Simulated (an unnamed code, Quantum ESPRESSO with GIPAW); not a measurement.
# 19F assignment in LaF3 (Fluocerite-(La))

The values are calculated: DFT, PBEsol, plane-wave PAW (pslibrary 1.0.0 recipes), scalar-relativistic, GIPAW shieldings (Quantum ESPRESSO with GIPAW, a patched development version). Shieldings are without the macroscopic shape term, which is common to all sites.

```cif
data_structure
_symmetry_space_group_name_H-M 'P 1'
_symmetry_Int_Tables_number 1
_cell_length_a 7.1900
_cell_length_b 7.1900
_cell_length_c 7.3670
_cell_angle_alpha 90.000
_cell_angle_beta 90.000
_cell_angle_gamma 120.000
_cell_volume 329.82
loop_
_atom_site_label
_atom_site_type_symbol
_atom_site_fract_x
_atom_site_fract_y
_atom_site_fract_z
_atom_site_occupancy
La1 La 0.65691 0.65691 0.75000 1
La2 La 0.00000 0.34309 0.75000 1
La3 La 0.34309 0.00000 0.75000 1
La4 La 0.34309 0.34309 0.25000 1
La5 La 0.00000 0.65691 0.25000 1
La6 La 0.65691 0.00000 0.25000 1
F7 F 0.00000 0.00000 0.75000 1
F8 F 0.00000 0.00000 0.25000 1
F9 F 0.33333 0.66667 0.68534 1
F10 F 0.66667 0.33333 0.81466 1
F11 F 0.66667 0.33333 0.31466 1
F12 F 0.33333 0.66667 0.18534 1
F13 F 0.37073 0.31054 0.58034 1
F14 F 0.68946 0.06019 0.58034 1
F15 F 0.93981 0.62927 0.58034 1
F16 F 0.31054 0.37073 0.91966 1
F17 F 0.06019 0.68946 0.91966 1
F18 F 0.62927 0.93981 0.91966 1
F19 F 0.62927 0.68946 0.41966 1
F20 F 0.31054 0.93981 0.41966 1
F21 F 0.06019 0.37073 0.41966 1
F22 F 0.68946 0.62927 0.08034 1
F23 F 0.93981 0.31054 0.08034 1
F24 F 0.37073 0.06019 0.08034 1
```

The cell is an entry of the Crystallography Open Database. The coordinates shown are those after relaxation (atoms relaxed).

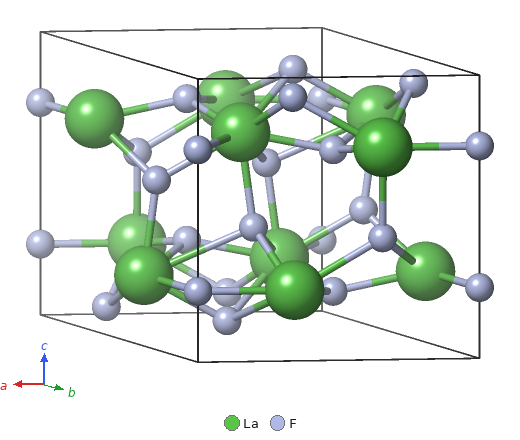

The structure (lanthanum green, fluorine light blue). Some periodic images of atoms are drawn too.

The F sites:

| site | atom no. | atoms in cell | site symmetry | surroundings | bonds (Å) |
| --- | --- | --- | --- | --- | --- |
| F(1) | 7 | 2 | 32 | bound to La3 | 2.467 |
| F(2) | 9 | 4 | 3 | bound to La3 | 2.410 |
| F(3) | 13 | 12 | 1 | bound to La4 | 2.46 to 3.06 |

The lines to be assigned:

| line | σ_iso (ppm) | relative area | span (ppm) | skew |
| --- | --- | --- | --- | --- |
| A | 71.1 | 6 | 197.5 | 0.16 |
| B | 29.0 | 1 | 136.4 | -1.00 |
| C | 10.3 | 2 | 157.1 | -1.00 |

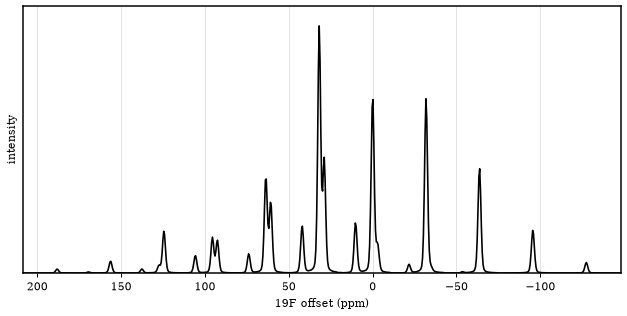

Simulated spectrum: 19F MAS at 30 kHz, 23.5 T (941.8 MHz), lines broadened by 2 ppm; the axis counts ppm from the isotropic position of the most shielded site, as −Δσ; rigid lattice, with dipolar and J couplings left out. Lines over 1.5 % of the strongest (ppm: area): 188.2: 0.02, 156.3: 0.05, 137.6: 0.02, 127.4: 0.03, 124.5: 0.18, 105.7: 0.07, 95.6: 0.14, 92.6: 0.13, 73.9: 0.08, 63.7: 0.41, 60.8: 0.29, 42.0: 0.20, 31.9: 1.00, 28.9: 0.45, 10.2: 0.21, 0.0: 0.75, -3.0: 0.11, -21.7: 0.03, -31.9: 0.73, -63.7: 0.44, -95.6: 0.18, -127.4: 0.04.

Q: Assign the lines to the sites.

The calculated assignment is A is F(3) (bound to La4); B is F(1) (bound to La3); C is F(2) (bound to La3). The areas settle A, B and C, whose multiplicities are unique. F(1) and F(2) lie on an axis of order three or more, which demands an axial or isotropic tensor.

Wall times in the study that this comes from, which may hold more runs than are used here (PBEsol, LaF3, 24 atoms, k-mesh 3×3×2, cutoff 85 Ry), all on 8 MPI ranks of Arm Neoverse V2, shared host:

| program | run | wall time |
| --- | --- | --- |
| Quantum ESPRESSO's pw.x | SCF | 3.4 min |
| Quantum ESPRESSO's gipaw.x | NMR shieldings | 34 min |

Each time is that of one step. Some steps read the files of earlier runs, which need not all be listed here.

[Banner, clock, file and message-heading lines were taken out of the pw.x and gipaw.x logs.]

[Logs are printed without paths, hosts, clocks, repeated set-up lines and the standing remarks that a program may print on its own settings, such as how far it seeks lower states.]

[Hosts, paths, dates, database ids (printed as entryN), source tags and the programs' standing remarks are cut or masked in the printed files.]

[This study's Quantum ESPRESSO runs used a patched development version (8.0dev).]
